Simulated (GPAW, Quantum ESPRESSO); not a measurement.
# Core-hole calculation of the C K edge in YNiC2 (Amm2), part 3 of 4

Do two independent programs agree on the C K edge of YNiC2 (Amm2)? The same cell and functional are run with XSpectra and with GPAW.

Quantum ESPRESSO 7.5 and GPAW 26.7.0; core-hole supercells, plane-wave PAW LDA.

So far. Step 2 (Ground state of the crystal (Quantum ESPRESSO)): The mesh shows no gap, so the system is treated as a metal and the core electron is put at the Fermi level (neutral cell). Step 3 (Spectrum without a core hole, C atom 3 (Quantum …): Main maxima below 24 eV (height): 1.7 eV (1.22), 6.0 eV (1.81), 10.0 eV (1.13), 11.9 eV (1.05), 17.8 eV (1.01) and 20.3 eV (1.12).

## Step 8: Spectrum with XCH, C atom 3 (Quantum ESPRESSO)

Level of this step: X-ray absorption near-edge structure, plane-wave PAW LDA, one-electron final states by a Lanczos continued fraction (Quantum ESPRESSO).

The Lanczos recursion gives the spectrum without computing empty bands; each polarisation needs a run of its own on the full k mesh. xe0 is set between filled and empty states, and states below it are cut, here at the Fermi level, which holds the excited electron. The file of filecore holds the core orbital, taken from the hole-free data set.

xspectra.in

```
&input_xspectra
   calculation='xanes_dipole', edge='K'
   prefix='x', outdir='tmp', xiabs=3, xe0=12.9146
   xonly_plot=.false., x_save_file='xanes.sav'
   xniter=3000, xcheck_conv=20, xerror=0.005
   xcoordcrys=.false., xepsilon(1)=1, xepsilon(2)=0, xepsilon(3)=0
/
&plot
   xnepoint=413, xemin=-10, xemax=45, terminator=.true., cut_occ_states=.true.
   xgamma=0.4
/
&pseudos
   filecore='../C.wfc'
/
&cut_occ
   cut_desmooth=0.1, cut_stepl=0.05, cut_stepu=0.05, cut_ierror=1e-5
/
5 5 5 0 0 0
```

xspectra_1.in, as its differences from xspectra.in of step 8:

```diff
@@ -5,3 +5,3 @@
    xniter=3000, xcheck_conv=20, xerror=0.005
-   xcoordcrys=.false., xepsilon(1)=1, xepsilon(2)=0, xepsilon(3)=0
+   xcoordcrys=.false., xepsilon(1)=0, xepsilon(2)=1, xepsilon(3)=0
 /
```

xspectra_2.in, as its differences from xspectra_1.in of step 8:

```diff
@@ -5,3 +5,3 @@
    xniter=3000, xcheck_conv=20, xerror=0.005
-   xcoordcrys=.false., xepsilon(1)=0, xepsilon(2)=1, xepsilon(3)=0
+   xcoordcrys=.false., xepsilon(1)=0, xepsilon(2)=0, xepsilon(3)=1
 /
```

Started as:

```console
$ OMP_NUM_THREADS=1 mpirun --oversubscribe --bind-to none -np 4 xspectra.x -nk 4 -in xspectra.in > xspectra.out
```

Numbers of over 12 decimals in the logs are rounded to 6 here.

Output:

```text
     [... banner and references ...]
Reading input_file

     calculation: xanes_dipole

     xepsilon  [cartesian coordinates]:   1.000000   0.000000   0.000000

     xonly_plot: FALSE
        => complete calculation: Lanczos + spectrum plot

     filecore (core-wavefunction file): ../C.wfc

     main plot parameters:
        cut_occ_states: TRUE
        gamma_mode:  constant
        -> using xgamma [eV]:  0.40
        xemin [eV]: -10.00
        xemax [eV]:  45.00
        xnepoint:  413
        xe0 [eV]:  12.914600 (energy zero read in input file)

     WARNING: variable ef_r is obsolete

                      Reading SCF save directory: x.save

     tmp/x.save/

     Exchange-correlation= PZ
                           (   1   1   0   0   0   0   0)

     G-vector sticks info

     negative rho (up, down):  5.778E-05 5.776E-05

                           Getting the Fermi energy

     From SCF save directory (spin polarized work):
        ehomo [eV]:   13.2695 (highest occupied level:max of up and down)
        elumo [eV]:   13.2811 (lowest occupied level:min of up and down)
        ef    [eV]:   13.2695

     -> ef (in eV) will be written in x_save_file

                           Energy zero of the spectrum

     -> ef will NOT be used as energy zero of the spectrum
       (because xe0 read in input file)

     G-vector sticks info

     bravais-lattice index     =            0
     lattice parameter (alat)  =      10.8813  a.u.
     unit-cell volume          =    1307.6644 (a.u.)^3
     number of atoms/cell      =           16
     number of atomic types    =            4
     number of electrons       =       117.00
     number of Kohn-Sham states=           77
     kinetic-energy cutoff     =      43.0000  Ry
     charge density cutoff     =     400.0000  Ry
     Exchange-correlation= PZ
                           (   1   1   0   0   0   0   0)

     celldm(1)=  10.881339  celldm(2)=   0.000000  celldm(3)=   0.000000
     celldm(4)=   0.000000  celldm(5)=   0.000000  celldm(6)=   0.000000

     crystal axes: (cart. coord. in units of alat)
               a(1) = (  -0.627027   0.778998   0.000000 )
               a(2) = (   0.627027   0.778998   0.000000 )
               a(3) = (   0.000000   0.000000  -1.038956 )

     reciprocal axes: (cart. coord. in units 2 pi/alat)
               b(1) = ( -0.797414  0.641850  0.000000 )
               b(2) = (  0.797414  0.641850  0.000000 )
               b(3) = (  0.000000  0.000000 -0.962505 )

     ../pp/Y.lda-spn-kjpaw.UPF
     Pseudo is Projector augmented-wave + core cor, Zval = 11.0
     Shape of augmentation charge: PSQ
     Using radial grid of 1223 points,  6 beta functions with:
                l(1) =   0
                l(2) =   0
                l(3) =   1
                l(4) =   1
                l(5) =   2
[...]
Q(r) pseudized with 0 coefficients

     PseudoPot. #2 for Ni:     Pseudo is Projector augmented-wave + core cor, Zval = 10.0

     ../pp/C.lda-n-kjpaw-1sch.UPF
     Pseudo is Projector augmented-wave + core cor, Zval =  5.0
     Shape of augmentation charge: PSQ
     Using radial grid of 1073 points,  4 beta functions with:
[...]
Q(r) pseudized with 0 coefficients

     ../pp/C.lda-n-kjpaw.UPF
     Pseudo is Projector augmented-wave + core cor, Zval =  4.0
     Shape of augmentation charge: PSQ
     Using radial grid of 1073 points,  4 beta functions with:
[...]
l(2) =   0
                l(3) =   1
                l(4) =   1
     Q(r) pseudized with 0 coefficients

     atomic species   valence    mass     pseudopotential
     Y                11.00     1.00000     Y ( 1.00)
     Ni               10.00     1.00000     Ni( 1.00)
     C0                5.00     1.00000     C ( 1.00)
     C                 4.00     1.00000     C ( 1.00)

     Starting magnetic structure
     atomic species   magnetization
     Y               0.000
     Ni              0.200
     C0              0.000
     C               0.000

[...]
14        C      tau(  14) = (   0.3135133   0.5083932  -0.2044501  )
        15        C      tau(  15) = (   0.3135133   0.8978921  -0.7239279  )
        16        C      tau(  16) = (  -0.3135133   0.5083932  -0.2044501  )

     number of k points=   125  Marzari-Vanderbilt smearing, width (Ry)=  0.0150

     Number of k-points >= 100: set verbosity='high' to print them.

     Dense  grid:   176601 G-vectors     FFT dimensions: (  72,  72,  72)

     Smooth grid:    49801 G-vectors     FFT dimensions: (  48,  48,  48)

     The potential is recalculated from file :
     tmp/x.save/charge-density

     negative rho (up, down):  5.778E-05 5.776E-05
     Starting wfcs are  120 atomic wfcs
     Checking if some PAW data can be deallocated...

               Reading core wavefunction file for the absorbing atom

     ../C.wfc successfully read

                              Attributing the PAW radii
                     for the absorbing atom [units: Bohr radius]

        PAW proj 1: r_paw(l= 0)= 1.80  (1.5*r_cut)
        PAW proj 2: r_paw(l= 0)= 1.80  (1.5*r_cut)
        PAW proj 3: r_paw(l= 1)= 2.10  (1.5*r_cut)
        PAW proj 4: r_paw(l= 1)= 2.10  (1.5*r_cut)

        NB: The calculation will not necessary use all these r_paw values.
            - For a edge in the electric-dipole approximation,
              only the r_paw(l=1) values are used.
            - For a K edge in the electric-quadrupole approximation,
              only the r_paw(l=2) values are used.

            - For a L2 or L3 edge in the electric-quadrupole approximation,

              all projectors (s, p and d) are used.

     init_gipaw_1: projectors nearly linearly dependent:
     ntyp =  4, l/n1/n2 =  1 2 1  0.99384611

                          Starting XANES calculation
                     in the electric dipole approximation

     Method of calculation based on the Lanczos recursion algorithm
        - STEP 1: Construction of a kpoint-dependent Lanczos basis,
          in which the Hamiltonian is tridiagonal (each 'iter'
          corresponds to the calculation of one more Lanczos vector)
        - STEP 2: Calculation of the cross-section as a continued fraction
          averaged over the k-points.

     ... Begin STEP 1 ...

        Radial transition matrix element(s) used in the calculation of the
        initial vector of the Lanczos basis (|tilde{phi}_abs> normalized)
        | For PAW proj. (l=1) #1: radial matrix element =   0.223614813
        | For PAW proj. (l=1) #2: radial matrix element =   0.258003909

NB: the    63 k-point are not all listed below because npool=  4
        |-------------------------------------------------------------
        ! k-point #     1:  ( 0.0000,  0.0000,  0.0000),  0.0080,   1
        |-------------------------------------------------------------
 okvan= T
        |   Norm of the initial Lanczos vector: 0.17317954E+00
        |   Estimated error at iter     20:   1.00621791
        |   Estimated error at iter     40:   0.48006029
        |   Estimated error at iter     60:   0.33209329
        |   Estimated error at iter     80:   0.20318900
        |   Estimated error at iter    100:   0.19429781
[...]
!   => CONVERGED at iter    320 with error=  0.00354416
        |-------------------------------------------------------------
        ! k-point #     2:  ( 0.0000,  0.0000, -0.1925),  0.0080,   1
        |-------------------------------------------------------------
 okvan= T
        |   Norm of the initial Lanczos vector: 0.17318085E+00
[...]
!   => CONVERGED at iter    340 with error=  0.00488041
        |-------------------------------------------------------------
     [... 60 further k-points ...]
        ! k-point #    63:  ( 0.0000,  0.5135, -0.3850),  0.0080,   1
        |-------------------------------------------------------------
 okvan= T
        |   Norm of the initial Lanczos vector: 0.17317008E+00
[...]
|   Estimated error at iter    240:   0.00843615
        |   Estimated error at iter    260:   0.02619403
        |   Estimated error at iter    280:   0.01571861
        !   => CONVERGED at iter    300 with error=  0.00151310

     Results of STEP 1 successfully written in x_save_file
     x_save_file name:
     ->  xanes.sav
     x_save_file version:  2

     ... End STEP 1 ...

     ... Begin STEP 2 ...

     The spectrum is calculated using the following parameters:
        xe0 [eV]:   12.9146
        the occupied states are elimintate from the spectrum
        xemin [eV]: -10.00
        xemax [eV]:  45.00
        xnepoint:  413
        constant broadening parameter [eV]:    0.400
        Core level energy [eV]:  -284.2
         (from electron binding energy of neutral atoms in X-ray data booklet)

     Cross-section successfully written in xanes.dat

     ... End STEP 2 ...

                                END JOB XSpectra
```

It took 13 min on 4 MPI ranks of Arm Neoverse V1, shared host; peak memory 0.25 GiB.

The C K spectrum, C atom 3, excited-electron core hole (neutral cell) (energy from the energy zero of the input (xe0, at the border of filled and empty states); intensity scaled to a mean of 1 over the first 20 eV; the points at xe0, where the cut of filled states can leave a spike, are interpolated; polarised curves are means over the symmetry-equivalent atoms):

| E (eV) | isotropic | ε ∥ x | ε ∥ y | ε ∥ z |
| --- | --- | --- | --- | --- |
| -2.0 | 0.08 | 0.10 | 0.03 | 0.10 |
| -0.5 | 0.28 | 0.41 | 0.08 | 0.36 |
| 1.0 | 1.48 | 2.19 | 0.36 | 1.89 |
| 2.5 | 1.03 | 0.88 | 0.40 | 1.82 |
| 4.0 | 1.20 | 1.65 | 0.60 | 1.35 |
| 5.5 | 1.53 | 2.20 | 0.89 | 1.50 |
| 7.0 | 0.62 | 0.70 | 0.40 | 0.76 |
| 8.5 | 0.92 | 0.67 | 1.13 | 0.97 |
| 10.0 | 1.05 | 0.66 | 1.32 | 1.18 |
| 11.5 | 1.20 | 0.73 | 2.15 | 0.71 |
| 13.0 | 0.98 | 0.34 | 1.93 | 0.68 |
| 14.5 | 0.75 | 0.45 | 1.25 | 0.56 |
| 16.0 | 0.82 | 0.40 | 1.26 | 0.81 |
| 17.5 | 0.78 | 0.47 | 1.17 | 0.72 |
| 19.0 | 0.84 | 0.81 | 1.14 | 0.58 |
| 20.5 | 0.75 | 0.82 | 0.90 | 0.53 |
| 22.0 | 0.61 | 0.66 | 0.71 | 0.47 |
| 23.5 | 0.63 | 0.80 | 0.55 | 0.52 |
| 25.0 | 0.56 | 0.73 | 0.46 | 0.48 |
| 26.5 | 0.51 | 0.56 | 0.42 | 0.54 |
| 28.0 | 0.47 | 0.43 | 0.40 | 0.58 |
| 29.5 | 0.43 | 0.42 | 0.40 | 0.48 |
| 31.0 | 0.47 | 0.43 | 0.44 | 0.53 |

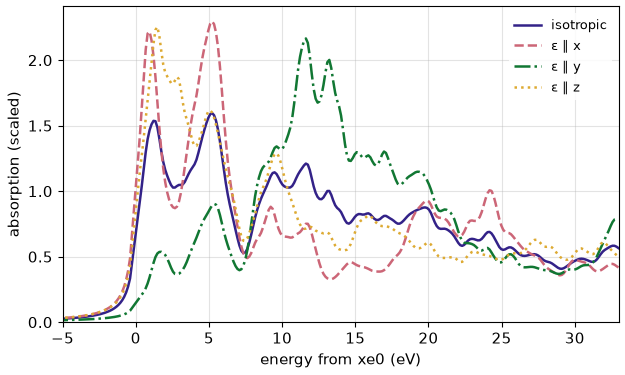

The C K edge, C atom 3, excited-electron core hole (neutral cell): main maxima at 1.2, 5.2 and 11.6 eV.

Main maxima below 24 eV (height): 1.2 eV (1.54), 5.2 eV (1.60), 9.5 eV (1.14), 11.6 eV (1.21), 13.2 eV (1.00) and 19.8 eV (0.88). 

The total-energy difference is 286.74 eV. One term is added: -6.67 eV, since the hole is spin-paired here and a spin-polarised one costs that much less in the free atom (computed apart). The photon energy is then 280.07 eV. The functional leaves an error in such absolute values: in the free atom LDA prices this hole 2.9 eV below PBE (computed apart), and PBE is itself good to a few eV.

## Step 9: Another broadening

The final state's lifetime shortens with energy, so measured features broaden above the edge; the saved Lanczos coefficients are redrawn with a width that grows.

xspectra_plot.in

```
&input_xspectra
   calculation='xanes_dipole', edge='K'
   prefix='x', outdir='tmp', xiabs=3, xe0=12.9146
   xonly_plot=.true., x_save_file='xanes.sav'
   xniter=3000, xcheck_conv=20, xerror=0.005
   xcoordcrys=.false., xepsilon(1)=1, xepsilon(2)=0, xepsilon(3)=0
/
&plot
   xnepoint=413, xemin=-10, xemax=45, terminator=.true., cut_occ_states=.true.
   gamma_mode='variable', gamma_energy(1)=4, gamma_energy(2)=25, gamma_value(1)=0.3, gamma_value(2)=2.5
/
&pseudos
   filecore='../C.wfc'
/
&cut_occ
   cut_desmooth=0.1, cut_stepl=0.05, cut_stepu=0.05, cut_ierror=1e-5
/
5 5 5 0 0 0
```

Started as:

```console
$ OMP_NUM_THREADS=1 xspectra.x -in xspectra_plot.in > xspectra_plot.out
```

Output:

```text
     [... banner and references ...]
Reading input_file
     -------------------------------------------------------------------------

     calculation: xanes_dipole

     xonly_plot: TRUE
        => only the spectrum plot

     main plot parameters:
        cut_occ_states: TRUE
        gamma_mode:  variable
        -> first, constant up to point ( 4.00, 0.30) [eV]
        -> then, linear up to point (25.00, 2.50) [eV]
        -> finally, constant up to xemax
        xemin [eV]: -10.00
        xemax [eV]:  45.00
        xnepoint:  413
[...]
xemin [eV]: -10.00
        xemax [eV]:  45.00
        xnepoint:  413
        energy-dependent broadening parameter:
         -> first, constant up to point ( 4.00, 0.30) [eV]
         -> then, linear up to point (25.00, 2.50) [eV]
         -> finally, constant up to xemax
        Core level energy [eV]:  -284.2
         (from electron binding energy of neutral atoms in X-ray data booklet)

     Cross-section successfully written in xanes.dat

     -------------------------------------------------------------------------
                                END JOB XSpectra
     -------------------------------------------------------------------------
[key lines of the parts left out:]
Fermi level [eV]:  13.2695
```

It took 11 s on 1 MPI rank; peak memory 0.04 GiB.

With a Lorentzian half width 0.3 eV up to 4 eV, rising linearly to 2.5 eV at 25 eV, the maxima are 1.3 eV (1.68), 5.1 eV (1.60) and 11.2 eV (1.05).

## Step 10: The field without a hole (GPAW)

The second program starts from its own ground state, on the same cell and functional.

scf.py

```python
import numpy as np
from ase import Atoms
from ase.parallel import parprint, paropen
from gpaw import GPAW, PW, FermiDirac, Mixer, MixerDif, setup_paths
from gpaw.test import gen
setup_paths.insert(0, '.')
gen('C', name='nch1s', xcname='LDA', corehole=(1, 0, 0), write_xml=True)
from gpaw.mpi import world
world.barrier()

atoms = Atoms('YNiC2',
    cell=[[3.61051776, 0, 0],
     [0, 2.24279581, 2.99123466],
     [0, -2.24279581, 2.99123466]],
    scaled_positions=[[0, 0.00313647, 0.00313647],
     [0.5, 0.61343209, 0.61343209],
     [0.5, 0.15059106, 0.45584038],
     [0.5, 0.45584038, 0.15059106]],
    magmoms=[0.0, 2.0, 0.0, 0.0],
    pbc=True)
atoms.calc = calc = GPAW(legacy_gpaw=True, mode=PW(500, force_complex_dtype=True), xc='LDA', setups={2: 'nch1s'},
    kpts={'size': (7, 7, 7), 'gamma': True}, occupations=FermiDirac(0.05),
    charge=0, mixer=MixerDif(0.05, 8, 50), maxiter=150,
    convergence={'density': 0.0001, 'eigenstates': 1e-6}, txt='scf.txt')
energy = atoms.get_potential_energy() + calc.get_reference_energy()
ef = calc.get_fermi_level()
out = dict(energy=energy, fermi=ef, forces=atoms.get_forces().tolist(), magmoms=atoms.get_magnetic_moments().tolist())
parprint(f'all-electron energy {energy:.4f} eV, Fermi level {ef:.4f} eV')
ev = np.array([[calc.get_eigenvalues(k, s) for k in range(len(calc.get_ibz_k_points()))] for s in range(calc.get_number_of_spins())])
out['homo'], out['lumo'], out['counts'] = ev[ev < ef].max(), ev[ev > ef].min(), sorted(set((ev < ef).sum((0, 2)).tolist()))
out['filled'] = (ev[:, 0] < ef).sum(1).tolist()
import json
with paropen('out.json', 'w') as f:
    json.dump(out, f)
```

Started as:

```console
$ OMP_NUM_THREADS=1 mpirun -n 4 gpaw python scf.py
```

Output:

```text
Input parameters:
  convergence: {density: 0.0001,
                eigenstates: 1e-06}
  kpts: {gamma: True,
         size: (7, 7, 7)}
  maxiter: 150
  mixer: {backend: pulay,
          beta: 0.05,
          method: difference,
          nmaxold: 8,
          weight: 50}
  mode: {ecut: 500.0,
         force_complex_dtype: True,
         name: pw}
  occupations: {fixmagmom: False,
                name: fermi-dirac,
[...]
2s(2) :    -0.501207     1.045313
*s    :     0.498793
2p(2) :    -0.198967     0.954320
*p    :     0.801033
*d    :     0.000000
--------------------------------

Diagonalizing with gridspacing h=0.050

state   all-electron     PAW
-------------------------------
2s:      -0.501207    -0.501829
2p:      -0.198967    -0.199729
*d:                    0.045938
*f:                    0.074849
-------------------------------
all-electron energy -135361.6996 eV, Fermi level 9.2453 eV
[key lines of the parts left out:]
Converged after 15 iterations.
Dipole moment: (-0.000000, 0.000000, -3.557149) |e|*Ang
Free energy:    -35.616929
Fermi level: 9.24530
```

The mesh shows no gap, so the system is treated as a metal and the core electron is put at the Fermi level (neutral cell).

## Step 11: Supercell without a hole, the energy reference (GPAW)

Total energies of two programs can't be mixed, so the cell and mesh of GPAW's hole run get a reference energy of their own.

scf.py: that of step 10 with these lines changed.

```diff
@@ -10,14 +10,26 @@
 
-atoms = Atoms('YNiC2',
-    cell=[[3.61051776, 0, 0],
-     [0, 2.24279581, 2.99123466],
-     [0, -2.24279581, 2.99123466]],
-    scaled_positions=[[0, 0.00313647, 0.00313647],
-     [0.5, 0.61343209, 0.61343209],
-     [0.5, 0.15059106, 0.45584038],
-     [0.5, 0.45584038, 0.15059106]],
-    magmoms=[0.0, 2.0, 0.0, 0.0],
+atoms = Atoms('Y4Ni4C8',
+    cell=[[-3.61051776, 4.48559162, 0],
+     [3.61051776, 4.48559162, 0],
+     [0, 0, -5.98246932]],
+    scaled_positions=[[0, 0, 0.99686353],
+     [0.25, 0.25, 0.49686353],
+     [0.5, 0.5, 0.99686353],
+     [0.75, 0.75, 0.49686353],
+     [0.75, 0.25, 0.38656791],
+     [0, 0.5, 0.88656791],
+     [0.25, 0.75, 0.38656791],
+     [0.5, 0, 0.88656791],
+     [0.67368767, 0.17368767, 0.69678428],
+     [0.92368767, 0.42368767, 0.19678428],
+     [0.17368767, 0.67368767, 0.69678428],
+     [0.42368767, 0.92368767, 0.19678428],
+     [0.82631233, 0.32631233, 0.69678428],
+     [0.07631233, 0.57631233, 0.19678428],
+     [0.32631233, 0.82631233, 0.69678428],
+     [0.57631233, 0.07631233, 0.19678428]],
+    magmoms=[0.0, 0.0, 0.0, 0.0, 2.0, 2.0, 2.0, 2.0, 0.0, 0.0, 0.0, 0.0, 0.0, 0.0, 0.0, 0.0],
     pbc=True)
-atoms.calc = calc = GPAW(legacy_gpaw=True, mode=PW(500, force_complex_dtype=True), xc='LDA', setups={2: 'nch1s'},
-    kpts={'size': (7, 7, 7), 'gamma': True}, occupations=FermiDirac(0.05),
+atoms.calc = calc = GPAW(legacy_gpaw=True, mode=PW(500, force_complex_dtype=True), xc='LDA', setups={8: 'nch1s'},
+    kpts={'size': (3, 3, 3), 'gamma': True}, occupations=FermiDirac(0.1),
     charge=0, mixer=MixerDif(0.05, 8, 50), maxiter=150,
```

Output:

```text
Input parameters:
  convergence: {density: 0.0001,
                eigenstates: 1e-06}
  kpts: {gamma: True,
         size: (3, 3, 3)}
  maxiter: 150
  mixer: {backend: pulay,
          beta: 0.05,
          method: difference,
          nmaxold: 8,
          weight: 50}
  mode: {ecut: 500.0,
         force_complex_dtype: True,
         name: pw}
  occupations: {fixmagmom: False,
                name: fermi-dirac,
[...]
2s(2) :    -0.501207     1.045313
*s    :     0.498793
2p(2) :    -0.198967     0.954320
*p    :     0.801033
*d    :     0.000000
--------------------------------

Diagonalizing with gridspacing h=0.050

state   all-electron     PAW
-------------------------------
2s:      -0.501207    -0.501829
2p:      -0.198967    -0.199729
*d:                    0.045938
*f:                    0.074849
-------------------------------
all-electron energy -541446.8294 eV, Fermi level 9.2212 eV
[key lines of the parts left out:]
Converged after 19 iterations.
Dipole moment: (0.000000, 0.000000, -7.782465) |e|*Ang
Free energy:   -142.561794
Fermi level: 9.22122
```

Reference energy: -541446.829 eV with the cores included.

[end of part 3 of 4]

[Banner, clock and machine lines of the logs are left out without a mark of their own.]

[Logs are printed without paths, hosts, clocks, repeated set-up lines and the standing remarks that a program may print on its own settings, such as how far it seeks lower states.]

[Hosts, paths, dates, database ids (printed as entryN), source tags and the programs' standing remarks are cut or masked in the printed files.]

[Lists of maxima count a maximum above −3 eV only where it reaches 4 % of the highest in the window and stands out from its surroundings by 2 % of it (1.5 % where it reaches 55 %); shoulders and weaker maxima are passed over, and of the rest the first, up to two pre-edge ones and the few strongest are named.]
